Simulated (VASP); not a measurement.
# Dielectric function of SnSe2, part 3 of 3

What does the band structure of SnSe2 give for its optical response? The cell is of the CdI2 type, one of the forms listed for this formula. The start is a cell from a database of measured crystal structures.

VASP 6.6.1, plane waves and PAW; the level of theory is named at each step.

So far, gap on the k-mesh (eV): step 2 (ground state) 0.802; step 3 (spectrum) 0.775.

## Step 5: Spectrum at LDA

This step: LDA; plane waves and PAW (Sn_d, Se) (VASP 6.6.1).

The spectrum is made again with LDA.

INCAR

```
SYSTEM = SnSe2
PREC = Accurate
ENCUT = 400
EDIFF = 1E-07
NELM = 100
ISMEAR = 0
SIGMA = 0.05
LREAL = .FALSE.
ALGO = Normal
GGA = CA
NBANDS = 48
LWAVE = .FALSE.
LCHARG = .FALSE.
KPAR = 4
LOPTICS = .TRUE.
NEDOS = 2000
CSHIFT = 0.2
```

POSCAR

```
SnSe2
1.0
    3.8110000000      0.0000000000      0.0000000000
   -1.9055000000      3.3004228138      0.0000000000
    0.0000000000      0.0000000000      6.1360000000
Sn Se
1 2
Direct
    0.0000000000      0.0000000000      0.0000000000
    0.6666666667      0.3333333333      0.7510000000
    0.3333333333      0.6666666667      0.2490000000
```

KPOINTS

```
Automatic mesh
0
Gamma
10 10 5
0 0 0
```

The projector-augmented-wave data sets are Sn_d and Se (PBE family, release 64).

Started as:

```bash
> mpirun -np 4 vasp_std
```

The program printed:

```text
[banner, memory and clock lines left out]
running    4 mpi-ranks, on    1 nodes
 distrk:  each k-point on    1 cores,    4 groups
 distr:  one band on    1 cores,    1 groups

 POSCAR found type information on POSCAR SnSe
 POSCAR found :  2 types and       3 ions
|                                                                             |
|               ----> ADVICE to this user running VASP <----                  |
|                                                                             |
|     You enforced a specific xc type in the INCAR file but a different       |
|     [... a line on the potential file left out ...]
|     I HOPE YOU KNOW WHAT YOU ARE DOING!                                     |
|                                                                             |

 LDA part: xc-table for (Slater(with rela. corr.)+CA(PZ))
 , standard interpolation
 POSCAR, INCAR and KPOINTS ok, starting setup
 FFT: planning ... GRIDC
 FFT: planning ... GRID_SOFT
 FFT: planning ... GRID
 WAVECAR not read
 entering main loop
       N       E                     dE             d eps       ncg     rms          rms(c)
DAV:   1     0.212196137047E+03    0.21220E+03   -0.77800E+03  6904   0.518E+02
DAV:   2     0.161603837350E+02   -0.19604E+03   -0.17660E+03  6040   0.236E+02
DAV:   3    -0.131481604379E+02   -0.29309E+02   -0.28791E+02  6568   0.574E+01
DAV:   4    -0.141404123456E+02   -0.99225E+00   -0.99132E+00  6720   0.112E+01
DAV:   5    -0.141548343808E+02   -0.14422E-01   -0.14421E-01  7136   0.136E+00    0.504E+00
DAV:   6    -0.138590095020E+02    0.29582E+00   -0.24745E-01  8160   0.356E+00    0.310E+00
DAV:   7    -0.138217435241E+02    0.37266E-01   -0.82085E-02  7808   0.116E+00    0.956E-01
DAV:   8    -0.138186275649E+02    0.31160E-02   -0.92714E-03  7952   0.444E-01    0.230E-01
DAV:   9    -0.138184023477E+02    0.22522E-03   -0.63907E-04  6632   0.857E-02    0.672E-02
DAV:  10    -0.138184022257E+02    0.12198E-06   -0.57205E-05  6864   0.221E-02    0.259E-02
DAV:  11    -0.138184053461E+02   -0.31205E-05   -0.36615E-06  6512   0.623E-03    0.503E-03
DAV:  12    -0.138184051011E+02    0.24504E-06   -0.34049E-07  6976   0.213E-03    0.234E-03
DAV:  13    -0.138184051373E+02   -0.36190E-07   -0.10666E-07  6384   0.136E-03
   1 F= -.13818405E+02 E0= -.13818405E+02  d E =-.448511E-12
 optical routines
 imaginary and real dielectric function
 recalculating local potential from charge density
 direction            1
 direction            2
 direction            3
```

The job ended after 17 s (4 MPI ranks of AMD EPYC 9R45, shared host; peak memory 1.1 GiB; 58 s of CPU time).

Parts of OUTCAR (step 5):

```text
   NELECT =      26.0000    total number of electrons

 E-fermi :   4.1710

 k-point     1 :       0.0000    0.0000    0.0000
  band No.  band energies     occupation
    ...
      9       3.1926      2.00000
     10       3.1926      2.00000
     11       3.5232      2.00000
     12       3.5232      2.00000
     13       3.9072      2.00000
     14       4.8053      0.00000
     15       6.6962      0.00000
     16       8.4361      0.00000
     17       8.4361      0.00000
     18      11.9385      0.00000
    ...

  Total        0.2552162      0.2552162      1.0634699     -0.0000000      0.0000000      0.0000000
  in kB        5.2981579      5.2981579     22.0770945     -0.0000000      0.0000000      0.0000000
  external PRESSURE =      10.8911368 kB  Pullay stress =       0.0000000 kB

 POSITION                                       TOTAL-FORCE (eV/Angst)
 -----------------------------------------------------------------------------------
      0.00000      0.00000      0.00000        -0.000000      0.000000      0.000000
      1.90550      1.10014      4.60814         0.000000     -0.000000     -0.532170
     -0.00000      2.20028      1.52786        -0.000000      0.000000      0.532170
 -----------------------------------------------------------------------------------
    total drift:                                0.000000      0.000000     -0.000000

  FREE ENERGIE OF THE ION-ELECTRON SYSTEM (eV)
  ---------------------------------------------------
  free  energy   TOTEN  =       -13.8184051373 eV

  energy  without entropy=      -13.8184051373  energy(sigma->0) =      -13.81840514

 plasma frequency squared (from intraband transitions) (eV^2)
  --------------------------------------------------------------------------------------
       0.000       0.000       0.000
       0.000       0.000       0.000
      -0.000      -0.000       0.000

[... 8 parts as in an earlier step ...]

[... 8 further parts left out ...]
```

The PAW data sets were made with PBE, though LDA sets exist; this is a small mismatch.

Numbers from this step:

- free energy (TOTEN): -13.82 eV
- Fermi energy: 4.171 eV
- pressure: 1.089 GPa
- gap on the k-mesh: 0.6503 eV
- least direct gap on the k-mesh: 0.8981 eV

The imaginary dielectric function has structure finer than the step of the table below, so its rows give means over 2 eV, whole bins alone (the curve runs from 0 to 25.0 eV). Peaks (eV: height): xx 3.5: 16.3; zz 1.7: 10.3, 4.9: 15.4, 5.7: 14.4.

Absorption under the direct gap is the tail of the CSHIFT broadening, and fine structure depends on the mesh. Imaginary dielectric function against photon energy; means over each step:

```tsv
photon energy (eV)	xx	zz
2	5.81	6.42
4	14.9	8.12
6	8.05	10.5
8	3.73	4.43
10	2.29	2.71
12	1.16	1.21
14	0.758	0.636
16	0.399	0.394
18	0.275	0.283
20	0.192	0.193
22	0.148	0.151
```

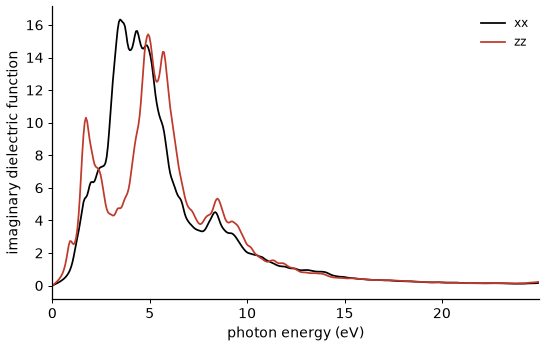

Imaginary dielectric function, plotted against photon energy.

Table of real dielectric function by photon energy:

```tsv
photon energy (eV)	xx	zz
0	12.9	12.6
1	14.6	13.2
2	13.7	7.99
3	15.4	7.25
4	5.55	10.6
5	-1.49	4.22
6	-4.61	-3.54
7	-2.81	-2.85
8	-0.840	-0.785
9	-1.95	-2.04
10	-1.90	-2.49
11	-1.51	-1.64
12	-1.08	-1.38
13	-0.741	-0.939
14	-0.672	-0.739
15	-0.458	-0.405
16	-0.247	-0.218
17	-0.0663	-0.0479
18	0.0606	0.0531
19	0.150	0.163
20	0.256	0.255
21	0.328	0.345
22	0.420	0.442
23	0.483	0.502
24	0.562	0.583
```

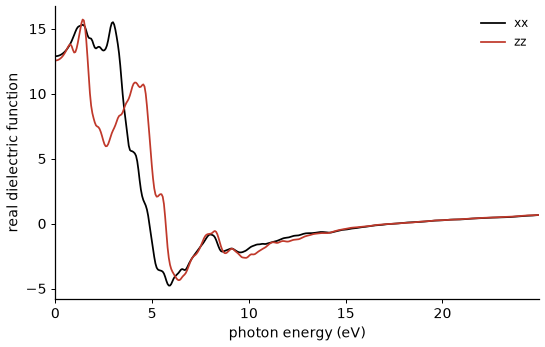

Real dielectric function against photon energy.

## Step 6: Spectrum at PBE+SOC

This step: PBE, spin-orbit coupling; plane waves and PAW (Sn_d, Se) (VASP 6.6.1).

The spectrum is made again with PBE and spin-orbit coupling, on a coarser mesh.

INCAR: that of step 5 with these lines changed.

```diff
@@ -9,4 +9,9 @@
 ALGO = Normal
-GGA = CA
-NBANDS = 48
+GGA = PE
+LNONCOLLINEAR = .TRUE.
+MAGMOM = 0 0 0 0 0 0 0 0 0
+NBANDS = 96
+GGA_COMPAT = .FALSE.
+LASPH = .TRUE.
+LSORBIT = .TRUE.
 LWAVE = .FALSE.
```

POSCAR is that of step 5.

KPOINTS

```
Automatic mesh
0
Gamma
7 7 4
0 0 0
```

Started as:

```bash
> mpirun -np 4 vasp_ncl
```

The program printed:

```text
[... set-up lines as in an earlier step ...]
 entering main loop
       N       E                     dE             d eps       ncg     rms          rms(c)
DAV:   1     0.249538899113E+03    0.24954E+03   -0.70476E+03  6760   0.534E+02
DAV:   2     0.329909922495E+02   -0.21655E+03   -0.19051E+03  5872   0.244E+02
DAV:   3    -0.101187208627E+02   -0.43110E+02   -0.41971E+02  6168   0.705E+01
DAV:   4    -0.120748270622E+02   -0.19561E+01   -0.19518E+01  6352   0.166E+01
DAV:   5    -0.121061063667E+02   -0.31279E-01   -0.31273E-01  7296   0.215E+00    0.531E+00
DAV:   6    -0.118537874257E+02    0.25232E+00   -0.51577E-02  7840   0.306E+00    0.328E+00
DAV:   7    -0.118323558796E+02    0.21432E-01   -0.84218E-02  7872   0.106E+00    0.134E+00
DAV:   8    -0.118328280792E+02   -0.47220E-03   -0.77121E-03  6768   0.388E-01    0.644E-01
DAV:   9    -0.118331488789E+02   -0.32080E-03   -0.65855E-04  6848   0.130E-01    0.120E-01
DAV:  10    -0.118332665364E+02   -0.11766E-03   -0.14763E-04  6472   0.818E-02    0.359E-02
DAV:  11    -0.118333069219E+02   -0.40385E-04   -0.61879E-05  6168   0.244E-02    0.181E-02
DAV:  12    -0.118333150355E+02   -0.81136E-05   -0.57837E-06  6144   0.106E-02    0.862E-03
DAV:  13    -0.118333173149E+02   -0.22794E-05   -0.16001E-06  6280   0.413E-03    0.374E-03
DAV:  14    -0.118333178277E+02   -0.51279E-06   -0.69617E-08  6280   0.174E-03    0.133E-03
DAV:  15    -0.118333179450E+02   -0.11730E-06   -0.15297E-07  5720   0.127E-03    0.310E-04
DAV:  16    -0.118333179213E+02    0.23684E-07   -0.10328E-08  5408   0.529E-04
   1 F= -.11833318E+02 E0= -.11833318E+02  d E =-.670358E-11  mag=    -0.0000    -0.0000    -0.0000
 optical routines
 imaginary and real dielectric function
 recalculating local potential from charge density
 direction            1
 direction            2
 direction            3
```

Run time: 51 s. Hardware: 4 MPI ranks; peak memory 2.1 GiB; 3 min of CPU time.

From OUTCAR (step 6):

```text
   k-points           NKPTS =     28   k-points in BZ     NKDIM =     28   number of bands    NBANDS=     96

   NELECT =      26.0000    total number of electrons

 E-fermi :   4.4510

 k-point     1 :       0.0000    0.0000    0.0000
  band No.  band energies     occupation
    ...
     22       3.6424      1.00000
     23       3.9081      1.00000
     24       3.9081      1.00000
     25       4.2261      1.00000
     26       4.2261      1.00000
     27       5.2718      0.00000
     28       5.2718      0.00000
     29       7.0815      0.00000
     30       7.0815      0.00000
     31       8.6152      0.00000
    ...

  Total        2.4860028      2.4860028      3.1816595      0.0000000     -0.0000000      0.0000000
  in kB       51.6081537     51.6081537     66.0496311      0.0000000     -0.0000000      0.0000000
  external PRESSURE =      56.4219795 kB  Pullay stress =       0.0000000 kB

 POSITION                                       TOTAL-FORCE (eV/Angst)
 -----------------------------------------------------------------------------------
      0.00000      0.00000      0.00000         0.000000      0.000000      0.000000
      1.90550      1.10014      4.60814        -0.000000      0.000000     -0.807353
     -0.00000      2.20028      1.52786         0.000000     -0.000000      0.807353
 -----------------------------------------------------------------------------------
    total drift:                                0.000000      0.000000      0.000000

  FREE ENERGIE OF THE ION-ELECTRON SYSTEM (eV)
  ---------------------------------------------------
  free  energy   TOTEN  =       -11.8333179213 eV

  energy  without entropy=      -11.8333179213  energy(sigma->0) =      -11.83331792

 plasma frequency squared (from intraband transitions) (eV^2)
  --------------------------------------------------------------------------------------
       0.000      -0.000       0.000
       0.000       0.000       0.000
       0.000       0.000       0.000

 Spin-Orbit-Coupling matrix elements
 Ion:    1  E_soc:     -0.0907475
 Ion:    2  E_soc:     -0.0448210
 Ion:    3  E_soc:     -0.0448210

[... 7 parts as in an earlier step ...]

[... 8 further parts left out ...]
```

LASPH is switched on together with spin-orbit coupling, so the change from the scalar run holds both.

Numbers from this step:

```
free energy (TOTEN)            : -11.83 eV
Fermi energy                   : 4.451 eV
pressure                       : 5.642 GPa
gap on the k-mesh              : 0.7508 eV
least direct gap on the k-mesh : 1.046 eV
```

On-site spin-orbit energy by atom:

```tsv
atom	on-site spin-orbit energy (eV)
Sn1	-0.0907
Se2	-0.0448
Se3	-0.0448
```

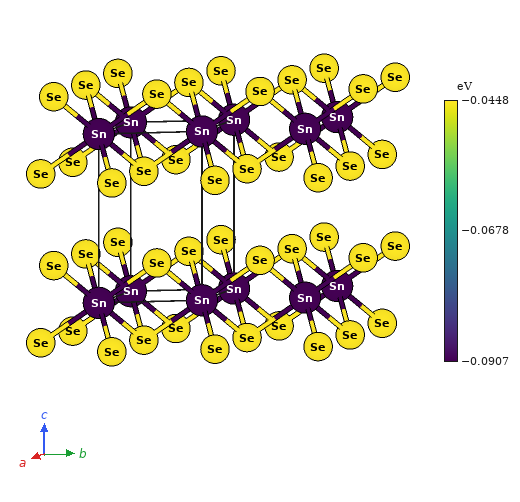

Atoms coloured by on-site spin-orbit energy. 1×2×1 cells are drawn. Some periodic images of atoms are drawn too.

The imaginary dielectric function has structure finer than the step of the table below, so its rows give means over 2 eV, whole bins alone (the curve runs from 0 to 25.0 eV). Peaks (eV: height): xx 3.7: 17.6; zz 2.2: 8.31, 5.4: 15.5.

Absorption under the direct gap is the tail of the CSHIFT broadening, and fine structure depends on the mesh. The imaginary dielectric function by photon energy; means over each step:

```tsv
photon energy (eV)	xx	zz
2	5.52	5.72
4	14.3	6.96
6	8.59	11.1
8	3.80	4.59
10	2.31	2.77
12	1.22	1.26
14	0.787	0.660
16	0.397	0.402
18	0.294	0.289
20	0.190	0.201
22	0.149	0.149
```

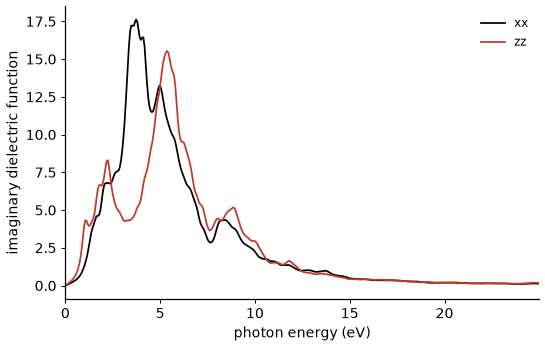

Imaginary dielectric function against photon energy.

Real dielectric function against photon energy:

```tsv
photon energy (eV)	xx	zz
0	12.7	11.9
2	14.3	10.3
4	4.17	9.86
6	-3.51	-2.82
8	-0.591	-0.923
10	-2.09	-2.30
12	-1.19	-1.46
14	-0.771	-0.706
16	-0.264	-0.206
18	0.0144	0.0343
20	0.266	0.249
22	0.416	0.419
24	0.546	0.579
```

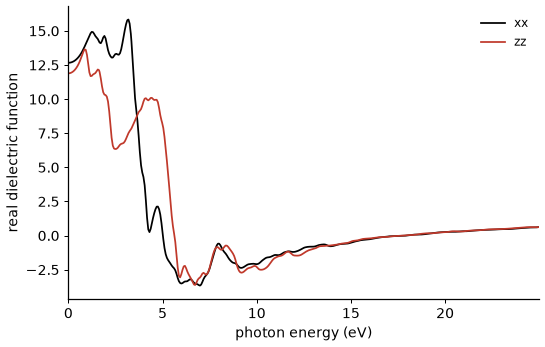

Real dielectric function against photon energy.

## Step 7: Summary of results

| Property | Result |
| --- | --- |
| PBE, independent particles | eps xx at zero frequency 11.8, centre of weight of eps2 xx, over the range kept, at 5.92 eV, mesh 10×10×5 |
| LDA, independent particles | eps xx at zero frequency 12.9, centre of weight of eps2 xx, over the range kept, at 5.72 eV, mesh 10×10×5 (not shown to be converged at so small a direct gap) |
| PBE with spin-orbit coupling, independent particles | eps xx at zero frequency 12.7, centre of weight of eps2 xx, over the range kept, at 5.80 eV, mesh 7×7×4 |
| PBE, with local fields | eps 11.2, 11.2, 8.80 |

**Reading.** Local fields, and the bands above those summed, take the mean static value from 11.6 to 10.4. Excitons and quasiparticle shifts are absent, so the onset can't be set against measurement and its shape can differ. The given cell is kept, although it stands at +5.6 GPa at PBE and ENCUT = 400 eV, which holds the mismatch of the given cell with this functional and any basis-set error. The atoms weren't relaxed and carry forces of up to 0.81 eV/Å at PBE in the first static run, so the numbers belong to the given coordinates, and a relaxation would change them.

[Lines on the potential files, build, host, timing and source positions are cut from VASP's logs without a mark.]

[Logs are printed without paths, hosts, clocks, repeated set-up lines and the standing remarks that a program may print on its own settings, such as how far it seeks lower states.]

[Hosts, paths, dates, database ids (printed as entryN), source tags and the programs' standing remarks are cut or masked in the printed files.]
